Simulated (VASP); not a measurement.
# CaCuC with PBEsol: from relaxation to properties, part 4 of 5

Aim: relax CaCuC, then compute properties on the relaxed cell. The cell is invented: it takes the structure of a Materials Project entry for CaCuSi (space group 187 there), with some of its atoms replaced by other elements, volume scaled by an estimate. It may not be a known or stable phase.

VASP 6.6.1; PBEsol; plane waves and PAW (Cu, Ca_sv, C); invented cell.

Still holding for the runs below: This run has no spin polarisation. Its electron count is odd, so without a moment it is a metal by construction. The k-mesh is coarse for a metal.

So far. Step 6 (Total and projected DOS (PBEsol)): The finer mesh and the other smearing move the Fermi level by -0.21 eV from the 7×7×6 run, one measure of the sampling error in the zero of the bands above. Step 7 (Volume scan with PBEsol, volume scale 0.94): The pressure here is 8.03 GPa.

**8. Volume scan with PBEsol, volume scale 0.96**

The input, INCAR:

```
SYSTEM = CaCuC
PREC = Accurate
ENCUT = 520
EDIFF = 1E-06
NELM = 100
ISMEAR = -1
SIGMA = 0.05
LREAL = .FALSE.
ALGO = Normal
GGA = PS
NBANDS = 18
LORBIT = 11
LWAVE = .FALSE.
LCHARG = .FALSE.
ISIF = 2
```

The input, POSCAR:

```
CaCuC
1.0
    3.4132913897     -0.0000000757      0.0000000000
   -1.7066453518      2.9559971150      0.0000000000
    0.0000000000      0.0000000000      3.9749746875
Cu Ca C
1 1 1
Direct
    0.6666666700      0.3333333300      0.5000000000
    0.0000000000      0.0000000000      0.0000000000
    0.3333333300      0.6666666700      0.5000000000
```

The input, KPOINTS:

```
Automatic mesh
0
Gamma
7 7 6
0 0 0
```

PAW data sets: Cu, Ca_sv and C (PBE family, release 64).

Run with:

```console
mpirun -np 1 vasp_std
```

The program printed:

```text
[... set-up lines as in an earlier step ...]
 entering main loop
       N       E                     dE             d eps       ncg     rms          rms(c)
DAV:   1     0.188139387668E+03    0.18814E+03   -0.12399E+04  1152   0.179E+03
DAV:   2    -0.696871159223E+01   -0.19511E+03   -0.18997E+03  1182   0.370E+02
DAV:   3    -0.196085271588E+02   -0.12640E+02   -0.12306E+02  1714   0.974E+01
DAV:   4    -0.201385866656E+02   -0.53006E+00   -0.52716E+00  1720   0.179E+01
DAV:   5    -0.201778409448E+02   -0.39254E-01   -0.39240E-01  1868   0.392E+00    0.209E+01
DAV:   6    -0.247601104117E+02   -0.45823E+01   -0.19127E+02  1494   0.270E+02    0.173E+01
DAV:   7    -0.156650624275E+02    0.90950E+01   -0.25577E+01  1304   0.106E+02    0.589E+00
DAV:   8    -0.151176173717E+02    0.54745E+00   -0.50137E+00  1720   0.445E+01    0.152E+00
DAV:   9    -0.151361823191E+02   -0.18565E-01   -0.59537E-01  1928   0.696E+00    0.359E-01
DAV:  10    -0.151393415452E+02   -0.31592E-02   -0.52718E-02  1836   0.356E+00    0.450E-01
DAV:  11    -0.151352842343E+02    0.40573E-02   -0.21690E-02  1328   0.396E+00    0.114E-01
DAV:  12    -0.151354400382E+02   -0.15580E-03   -0.26155E-03  1936   0.102E+00    0.704E-02
DAV:  13    -0.151353730017E+02    0.67036E-04   -0.10542E-03  1928   0.642E-01    0.317E-02
DAV:  14    -0.151353615715E+02    0.11430E-04   -0.70331E-05  1866   0.159E-01    0.881E-03
DAV:  15    -0.151353604826E+02    0.10889E-05   -0.58849E-06  1624   0.373E-02    0.157E-03
DAV:  16    -0.151353604287E+02    0.53923E-07   -0.11750E-06   916   0.125E-02
   1 F= -.15135360E+02 E0= -.15130361E+02  d E =-.999923E-02
```

Wall time 12 s (1 MPI rank of Intel Xeon 6975P-C (Granite Rapids), shared host); peak memory 0.17 GiB.

From OUTCAR (step 8):

```text
   ENCUT  =  520.0 eV  38.22 Ry    6.18 a.u.   6.35  6.35  7.39*2*pi/ulx,y,z

   NELECT =      25.0000    total number of electrons

 E-fermi :   5.8307

 k-point     1 :       0.0000    0.0000    0.0000
  band No.  band energies     occupation
    ...
      7       0.7834      2.00000
      8       1.5221      2.00000
      9       2.2592      2.00000
     10       2.2592      2.00000
     11       4.4000      2.00000
     12       7.0558      0.00000
     13       7.1871      0.00000
     14       7.1871      0.00000
     15       9.4562      0.00000
     16      10.7529      0.00000
    ...

  Total        1.4037444      1.4037445      0.9981952      0.0000001      0.0000000      0.0000000
  in kB       56.0772746     56.0772755     39.8762519      0.0000053      0.0000000      0.0000000
  external PRESSURE =      50.6769340 kB  Pullay stress =       0.0000000 kB

 POSITION                                       TOTAL-FORCE (eV/Angst)
 -----------------------------------------------------------------------------------
      1.70665      0.98533      1.98749         0.000000     -0.000000      0.000000
      0.00000      0.00000      0.00000         0.000000      0.000000      0.000000
      0.00000      1.97066      1.98749        -0.000000      0.000000      0.000000
 -----------------------------------------------------------------------------------
    total drift:                               -0.000001      0.000001      0.000000

  FREE ENERGIE OF THE ION-ELECTRON SYSTEM (eV)
  ---------------------------------------------------
  free  energy   TOTEN  =       -15.1353604287 eV

  energy  without entropy=      -15.1253611938  energy(sigma->0) =      -15.13036081

[... 4 parts as in an earlier step ...]

[... 12 further parts left out ...]
```

This step gave:

```yaml
free_energy_toten: -15.14 eV
energy_at_zero_smearing: -15.13 eV
fermi_energy: 5.831 eV
pressure: 5.068 GPa
```

The pressure falls from 8.03 to 5.07 GPa.

The run ends at a pressure of 5.07 GPa.

**9. Volume scan with PBEsol, volume scale 0.98**

INCAR is that of step 8.

The input, POSCAR:

```
CaCuC
1.0
    3.4368320742     -0.0000000762      0.0000000000
   -1.7184156916      2.9763839462      0.0000000000
    0.0000000000      0.0000000000      4.0023891724
Cu Ca C
1 1 1
Direct
    0.6666666700      0.3333333300      0.5000000000
    0.0000000000      0.0000000000      0.0000000000
    0.3333333300      0.6666666700      0.5000000000
```

KPOINTS is that of step 8.

Run with:

```console
mpirun -np 1 vasp_std
```

The program printed:

```text
[... set-up lines as in an earlier step ...]
 entering main loop
       N       E                     dE             d eps       ncg     rms          rms(c)
DAV:   1     0.184482582116E+03    0.18448E+03   -0.12122E+04  1152   0.176E+03
DAV:   2    -0.683636512605E+01   -0.19132E+03   -0.18632E+03  1174   0.365E+02
DAV:   3    -0.194519145407E+02   -0.12616E+02   -0.12287E+02  1696   0.970E+01
DAV:   4    -0.200988174409E+02   -0.64690E+00   -0.64352E+00  1786   0.190E+01
[...]
DAV:  13    -0.151552054006E+02    0.52723E-04   -0.10147E-03  1952   0.607E-01    0.334E-02
DAV:  14    -0.151551919888E+02    0.13412E-04   -0.74430E-05  1848   0.170E-01    0.882E-03
DAV:  15    -0.151551910743E+02    0.91456E-06   -0.64972E-06  1720   0.355E-02
   1 F= -.15155191E+02 E0= -.15149931E+02  d E =-.105192E-01
```

The job ended after 12 s (1 MPI rank; peak memory 0.17 GiB).

Parts of OUTCAR (step 9):

```text
  Total        0.6697748      0.6697748      0.4690601      0.0000001     -0.0000000      0.0000000
  in kB       26.2103492     26.2103496     18.3557648      0.0000025     -0.0000000      0.0000000
  external PRESSURE =      23.5921545 kB  Pullay stress =       0.0000000 kB

 POSITION                                       TOTAL-FORCE (eV/Angst)
 -----------------------------------------------------------------------------------
      1.71842      0.99213      2.00119         0.000000      0.000000      0.000000
      0.00000      0.00000      0.00000        -0.000000      0.000000      0.000000
      0.00000      1.98426      2.00119        -0.000000     -0.000000      0.000000
 -----------------------------------------------------------------------------------
    total drift:                               -0.000002      0.000002      0.000000

  FREE ENERGIE OF THE ION-ELECTRON SYSTEM (eV)
  ---------------------------------------------------
  free  energy   TOTEN  =       -15.1551910743 eV

  energy  without entropy=      -15.1446719011  energy(sigma->0) =      -15.14993149

[... 1 part as in an earlier step ...]

[... 2 further parts left out ...]
[key lines of the parts left out:]
E-fermi :   5.6509
```

The pressure falls from 5.07 to 2.36 GPa.

The run ends at a pressure of 2.36 GPa.

**10. Volume scan with PBEsol, volume scale 1**

INCAR is that of step 9.

The input, POSCAR:

```
CaCuC
1.0
    3.4600546170     -0.0000000767      0.0000000000
   -1.7300269607      2.9964952586      0.0000000000
    0.0000000000      0.0000000000      4.0294331628
Cu Ca C
1 1 1
Direct
    0.6666666700      0.3333333300      0.5000000000
    0.0000000000      0.0000000000      0.0000000000
    0.3333333300      0.6666666700      0.5000000000
```

KPOINTS is that of step 9.

Run with:

```console
mpirun -np 1 vasp_std
```

The program printed:

```text
[... set-up lines as in an earlier step ...]
 entering main loop
       N       E                     dE             d eps       ncg     rms          rms(c)
[... 15 cycles as in an earlier step ...]
   1 F= -.15161920E+02 E0= -.15156398E+02  d E =-.110448E-01
```

The job ended after 12 s (1 MPI rank; peak memory 0.18 GiB).

OUTCAR, selected parts (step 10):

```text
[... 6 parts as in an earlier step ...]

[... 1 further part left out ...]
[key lines of the parts left out:]
E-fermi :   5.4778
```

The pressure falls from 2.36 to -0.08 GPa, so it vanishes between these two volumes.

**11. Volume scan with PBEsol, volume scale 1.02**

INCAR is that of step 10.

The input, POSCAR:

```
CaCuC
1.0
    3.4829695538     -0.0000000772      0.0000000000
   -1.7414844268      3.0163401764      0.0000000000
    0.0000000000      0.0000000000      4.0561189283
Cu Ca C
1 1 1
Direct
    0.6666666700      0.3333333300      0.5000000000
    0.0000000000      0.0000000000      0.0000000000
    0.3333333300      0.6666666700      0.5000000000
```

KPOINTS is that of step 10.

Run with:

```console
mpirun -np 1 vasp_std
```

The program printed:

```text
[... set-up lines as in an earlier step ...]
 entering main loop
       N       E                     dE             d eps       ncg     rms          rms(c)
DAV:   1     0.182625681960E+03    0.18263E+03   -0.12172E+04  1160   0.172E+03
DAV:   2    -0.690771681676E+01   -0.18953E+03   -0.18514E+03  1176   0.365E+02
DAV:   3    -0.192940231019E+02   -0.12386E+02   -0.11934E+02  1708   0.941E+01
DAV:   4    -0.199437821850E+02   -0.64976E+00   -0.64598E+00  1746   0.187E+01
[...]
DAV:  13    -0.151569435237E+02    0.51876E-04   -0.98010E-04  1988   0.578E-01    0.334E-02
DAV:  14    -0.151569298649E+02    0.13659E-04   -0.76287E-05  1808   0.183E-01    0.803E-03
DAV:  15    -0.151569294362E+02    0.42875E-06   -0.60749E-06  1920   0.271E-02
   1 F= -.15156929E+02 E0= -.15151142E+02  d E =-.115739E-01
```

The job ended after 12 s (1 MPI rank; peak memory 0.17 GiB).

Parts of OUTCAR (step 11):

```text
  Total       -0.6234669     -0.6234669     -0.4599683     -0.0000001     -0.0000000     -0.0000000
  in kB      -23.4413872    -23.4413876    -17.2940936     -0.0000022     -0.0000000     -0.0000000
  external PRESSURE =     -21.3922895 kB  Pullay stress =       0.0000000 kB

 POSITION                                       TOTAL-FORCE (eV/Angst)
 -----------------------------------------------------------------------------------
      1.74148      1.00545      2.02806        -0.000000      0.000000      0.000000
      0.00000      0.00000      0.00000         0.000000      0.000000      0.000000
      0.00000      2.01089      2.02806        -0.000000     -0.000000      0.000000
 -----------------------------------------------------------------------------------
    total drift:                               -0.000002      0.000002      0.000000

  FREE ENERGIE OF THE ION-ELECTRON SYSTEM (eV)
  ---------------------------------------------------
  free  energy   TOTEN  =       -15.1569294362 eV

  energy  without entropy=      -15.1453555510  energy(sigma->0) =      -15.15114249

[... 1 part as in an earlier step ...]

[... 2 further parts left out ...]
[key lines of the parts left out:]
E-fermi :   5.3105
```

The pressure falls from -0.08 to -2.14 GPa.

The run ends at a pressure of -2.14 GPa.

**12. Volume scan with PBEsol, volume scale 1.04**

INCAR is that of step 11.

The input, POSCAR:

```
CaCuC
1.0
    3.5055868729     -0.0000000777      0.0000000000
   -1.7527930841      3.0359273498      0.0000000000
    0.0000000000      0.0000000000      4.0824581010
Cu Ca C
1 1 1
Direct
    0.6666666700      0.3333333300      0.5000000000
    0.0000000000      0.0000000000      0.0000000000
    0.3333333300      0.6666666700      0.5000000000
```

KPOINTS is that of step 11.

Run with:

```console
mpirun -np 1 vasp_std
```

The program printed:

```text
[... set-up lines as in an earlier step ...]
 entering main loop
       N       E                     dE             d eps       ncg     rms          rms(c)
DAV:   1     0.177667016532E+03    0.17767E+03   -0.12144E+04  1152   0.173E+03
DAV:   2    -0.651983485270E+01   -0.18419E+03   -0.17937E+03  1168   0.357E+02
DAV:   3    -0.192919844761E+02   -0.12772E+02   -0.12405E+02  1790   0.952E+01
DAV:   4    -0.198610971478E+02   -0.56911E+00   -0.56699E+00  1742   0.178E+01
[...]
DAV:  13    -0.151414003146E+02    0.67270E-04   -0.10078E-03  1942   0.598E-01    0.327E-02
DAV:  14    -0.151413874219E+02    0.12893E-04   -0.76576E-05  1748   0.192E-01    0.770E-03
DAV:  15    -0.151413872887E+02    0.13323E-06   -0.59910E-06  1808   0.207E-02
   1 F= -.15141387E+02 E0= -.15135340E+02  d E =-.120949E-01
```

Elapsed: 12 s, on 1 MPI rank; peak memory 0.18 GiB.

From OUTCAR (step 12):

```text
  Total       -1.2093070     -1.2093070     -0.8836041     -0.0000001     -0.0000000      0.0000000
  in kB      -44.5936784    -44.5936791    -32.5832536     -0.0000042     -0.0000000      0.0000000
  external PRESSURE =     -40.5902037 kB  Pullay stress =       0.0000000 kB

 POSITION                                       TOTAL-FORCE (eV/Angst)
 -----------------------------------------------------------------------------------
      1.75279      1.01198      2.04123        -0.000000     -0.000000      0.000000
      0.00000      0.00000      0.00000        -0.000000     -0.000000      0.000000
      0.00000      2.02395      2.04123         0.000000      0.000000      0.000000
 -----------------------------------------------------------------------------------
    total drift:                               -0.000000      0.000001      0.000000

  FREE ENERGIE OF THE ION-ELECTRON SYSTEM (eV)
  ---------------------------------------------------
  free  energy   TOTEN  =       -15.1413872887 eV

  energy  without entropy=      -15.1292923664  energy(sigma->0) =      -15.13533983

[... 1 part as in an earlier step ...]

[... 2 further parts left out ...]
[key lines of the parts left out:]
E-fermi :   5.1491
```

The pressure falls from -2.14 to -4.06 GPa.

The run ends at a pressure of -4.06 GPa.

**13. Volume scan with PBEsol, volume scale 1.06**

INCAR is that of step 12.

The input, POSCAR:

```
CaCuC
1.0
    3.5279160538     -0.0000000782      0.0000000000
   -1.7639576723      3.0552649880      0.0000000000
    0.0000000000      0.0000000000      4.1084617199
Cu Ca C
1 1 1
Direct
    0.6666666700      0.3333333300      0.5000000000
    0.0000000000      0.0000000000      0.0000000000
    0.3333333300      0.6666666700      0.5000000000
```

KPOINTS is that of step 12.

Run with:

```console
mpirun -np 1 vasp_std
```

The program printed:

```text
[... set-up lines as in an earlier step ...]
 entering main loop
       N       E                     dE             d eps       ncg     rms          rms(c)
DAV:   1     0.178851876809E+03    0.17885E+03   -0.12070E+04  1160   0.170E+03
DAV:   2    -0.707158372964E+01   -0.18592E+03   -0.18152E+03  1198   0.357E+02
DAV:   3    -0.192071487682E+02   -0.12136E+02   -0.11731E+02  1710   0.932E+01
DAV:   4    -0.197672893471E+02   -0.56014E+00   -0.55781E+00  1820   0.177E+01
[...]
DAV:  13    -0.151164341166E+02    0.80544E-04   -0.10787E-03  1902   0.629E-01    0.335E-02
DAV:  14    -0.151164211775E+02    0.12939E-04   -0.86303E-05  1716   0.211E-01    0.833E-03
DAV:  15    -0.151164212509E+02   -0.73426E-07   -0.70295E-06  1752   0.209E-02
   1 F= -.15116421E+02 E0= -.15110126E+02  d E =-.125899E-01
```

Run time: 12 s. Hardware: 1 MPI rank; peak memory 0.18 GiB.

From OUTCAR (step 13):

```text
  Total       -1.7559004     -1.7559004     -1.2824513     -0.0000002     -0.0000000      0.0000000
  in kB      -63.5278410    -63.5278420    -46.3986226     -0.0000060     -0.0000000      0.0000000
  external PRESSURE =     -57.8181018 kB  Pullay stress =       0.0000000 kB

 POSITION                                       TOTAL-FORCE (eV/Angst)
 -----------------------------------------------------------------------------------
      1.76396      1.01842      2.05423        -0.000000      0.000000      0.000000
      0.00000      0.00000      0.00000         0.000000      0.000000      0.000000
      0.00000      2.03684      2.05423         0.000000     -0.000000      0.000000
 -----------------------------------------------------------------------------------
    total drift:                                0.000000      0.000000      0.000000

  FREE ENERGIE OF THE ION-ELECTRON SYSTEM (eV)
  ---------------------------------------------------
  free  energy   TOTEN  =       -15.1164212509 eV

  energy  without entropy=      -15.1038313168  energy(sigma->0) =      -15.11012628

[... 1 part as in an earlier step ...]

[... 2 further parts left out ...]
[key lines of the parts left out:]
E-fermi :   4.9929
```

The pressure falls from -4.06 to -5.78 GPa.

The run ends at a pressure of -5.78 GPa.

**14. Fit for PBEsol**

This step: Birch-Murnaghan fit, PBEsol; plane waves and PAW; invented cell (VASP 6.6.1).

Derived from the runs above.

Numbers from this step:

* pressure derivative of the bulk modulus: 4.440
* r.m.s. error of the fit: 2.29e-6 eV/atom
* minimum inside the sampled range: yes
* bulk modulus: 112.0 GPa
* equilibrium volume of the fit: 13.94 Å³/atom

Energy above the fitted minimum against volume:

```csv
volume (Å³/atom),energy above the fitted minimum (eV/atom)
13.090,0.0201
13.369,0.00868
13.647,0.00216
13.926,1.9e-6
14.204,0.00175
14.483,0.00702
14.761,0.0154
```

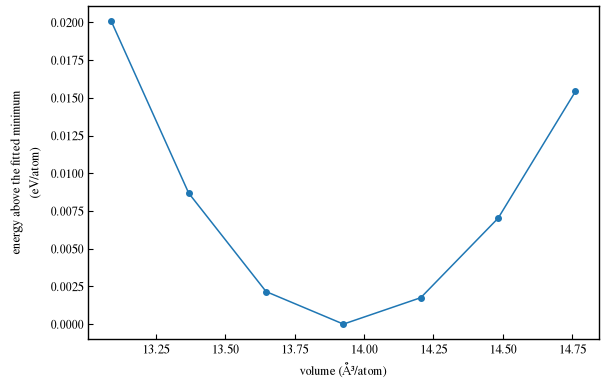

Energy above the fitted minimum against volume.

The fitted volume lies +0.07 % from the relaxed one.

**15. Volume scan with PBEsol, volume scale 0.94 (run 2)**

This step: PBEsol; plane waves and PAW (Cu, Ca_sv, C); invented cell (VASP 6.6.1).

INCAR is that of step 13.

The input, POSCAR:

```
CaCuC
1.0
    3.3894214382     -0.0000000751      0.0000000000
   -1.6947103784      2.9353251302      0.0000000000
    0.0000000000      0.0000000000      3.9471767523
Cu Ca C
1 1 1
Direct
    0.6666666700      0.3333333300      0.5000000000
    0.0000000000      0.0000000000      0.0000000000
    0.3333333300      0.6666666700      0.5000000000
```

KPOINTS is that of step 13.

Run with:

```console
mpirun -np 1 vasp_std
```

The program printed:

```text
[... set-up lines as in an earlier step ...]
 entering main loop
       N       E                     dE             d eps       ncg     rms          rms(c)
[... 16 cycles as in an earlier step ...]
   1 F= -.15100964E+02 E0= -.15096223E+02  d E =-.948221E-02
```

Elapsed: 12 s, on 1 MPI rank; peak memory 0.17 GiB.

From OUTCAR (step 15):

```text
[... 6 parts as in an earlier step ...]

[... 1 further part left out ...]
[key lines of the parts left out:]
E-fermi :   6.0174
```

The pressure here is 8.03 GPa.

The run ends at a pressure of 8.03 GPa.

**16. Volume scan with PBEsol, volume scale 0.96 (run 2)**

INCAR is that of step 15.

The input, POSCAR:

```
CaCuC
1.0
    3.4132913897     -0.0000000757      0.0000000000
   -1.7066453518      2.9559971150      0.0000000000
    0.0000000000      0.0000000000      3.9749746875
Cu Ca C
1 1 1
Direct
    0.6666666700      0.3333333300      0.5000000000
    0.0000000000      0.0000000000      0.0000000000
    0.3333333300      0.6666666700      0.5000000000
```

KPOINTS is that of step 15.

Run with:

```console
mpirun -np 1 vasp_std
```

The program printed:

```text
[... set-up lines as in an earlier step ...]
 entering main loop
       N       E                     dE             d eps       ncg     rms          rms(c)
[... 16 cycles as in an earlier step ...]
   1 F= -.15135360E+02 E0= -.15130361E+02  d E =-.999923E-02
```

Run time: 12 s. Hardware: 1 MPI rank; peak memory 0.17 GiB.

From OUTCAR (step 16):

```text
[... 6 parts as in an earlier step ...]

[... 1 further part left out ...]
[key lines of the parts left out:]
E-fermi :   5.8307
```

The pressure falls from 8.03 to 5.07 GPa.

The run ends at a pressure of 5.07 GPa.

**17. Volume scan with PBEsol, volume scale 0.98 (run 2)**

INCAR is that of step 16.

The input, POSCAR:

```
CaCuC
1.0
    3.4368320742     -0.0000000762      0.0000000000
   -1.7184156916      2.9763839462      0.0000000000
    0.0000000000      0.0000000000      4.0023891724
Cu Ca C
1 1 1
Direct
    0.6666666700      0.3333333300      0.5000000000
    0.0000000000      0.0000000000      0.0000000000
    0.3333333300      0.6666666700      0.5000000000
```

KPOINTS is that of step 16.

Run with:

```console
mpirun -np 1 vasp_std
```

The program printed:

```text
[... set-up lines as in an earlier step ...]
 entering main loop
       N       E                     dE             d eps       ncg     rms          rms(c)
[... 15 cycles as in an earlier step ...]
   1 F= -.15155191E+02 E0= -.15149931E+02  d E =-.105192E-01
```

The job ended after 12 s (1 MPI rank; peak memory 0.17 GiB).

OUTCAR, selected parts (step 17):

```text
[... 6 parts as in an earlier step ...]

[... 1 further part left out ...]
[key lines of the parts left out:]
E-fermi :   5.6509
```

The pressure falls from 5.07 to 2.36 GPa.

The run ends at a pressure of 2.36 GPa.

(Part 4 of 5 ends here.)

[Lines on the potential files, build, host, timing and source positions are cut from VASP's logs without a mark.]

[Logs are printed without paths, hosts, clocks, repeated set-up lines and the standing remarks that a program may print on its own settings, such as how far it seeks lower states.]

[Hosts, paths, dates, database ids (printed as entryN), source tags and the programs' standing remarks are cut or masked in the printed files.]

[A measured line is paired with the nearest computed mode of its activity, which favours agreement.]

[In band tables of VASP the shares of atoms and orbitals are scaled to a sum of 1 inside the atoms' spheres.]
